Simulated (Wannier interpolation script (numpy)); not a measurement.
# Where the Berry curvature of FeCo sits

FeCo (space group Pm3̄m, No. 221), with a = 2.857 Å. PBE with spin–orbit coupling in the unnamed code; Wannier functions on 5 × 5 × 5 k-points give the curvature at any point between. The map shows the x component of the Berry curvature of the filled states on the plane through Γ at right angles to y, over one repeat of the reciprocal lattice. x, y and z run along the cube edges. The majority spins point along [1 1 1]; turning them round would reverse the colours.

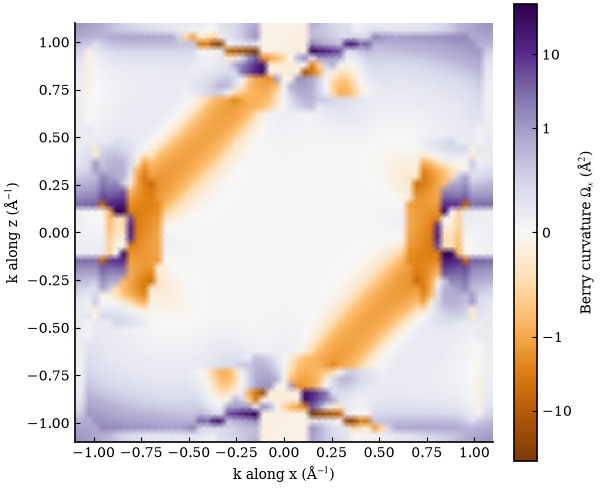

The curvature is very uneven: 2 % of the points hold half of its total size. Sampled on 61 × 61 points, the values run from −48 to 45 Å², and the colour scale is logarithmic away from zero. The points lie 0.037 Å⁻¹ apart; finer structure doesn't show, so thin lines can break up into dashes, and the extremes depend on the spacing. Large values arise where a filled and an empty band nearly touch. Sums over the zone, such as the Hall conductivity, therefore need dense meshes.

Values given without a source come from calculations.

Cost of the run (Wannier interpolation script, sums over meshes up to 110×110×110, PBE, spin-orbit, FeCo, 2 atoms, k-mesh 5×5×5, cutoff 1040 eV): 1.9 min of wall time on 8 threads of Arm Neoverse V2, shared host. The earlier runs whose files it reads are not counted.
